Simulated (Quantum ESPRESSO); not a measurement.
# Structure of Ti₃Al

Ti₃Al in the hexagonal space group P6₃/mmc; a = 5.684 Å and c = 4.609 Å. The picture shows the structure after relaxing cell and atoms with PBEsol in Quantum ESPRESSO.

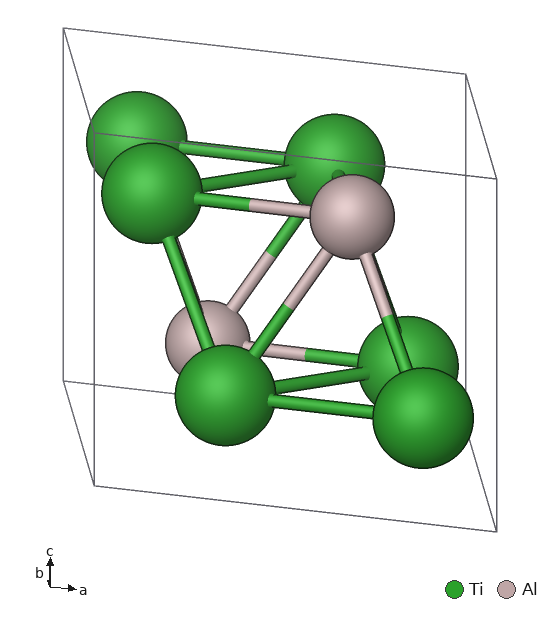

Thin lines mark the conventional cell.

Around each Ti lie eight Ti, 2.79–2.89 Å away. Each Al has twelve Ti neighbours, 2.81–2.84 Å away, at the corners of an anticuboctahedron.

With 2 formula units in a cell of 129.0 Å³ the density is 4.39 g/cm³. Whether Ti₃Al takes this structure at room conditions isn't tested here.

Measured cost: 7.3 min on 4 MPI ranks of Arm Neoverse V2, shared host (Quantum ESPRESSO's pw.x, cell relaxation, PBEsol, Ti3Al, 8 atoms, k-mesh 9×9×8, cutoff 612.3 eV).

[This study's Quantum ESPRESSO runs used version 7.5.]
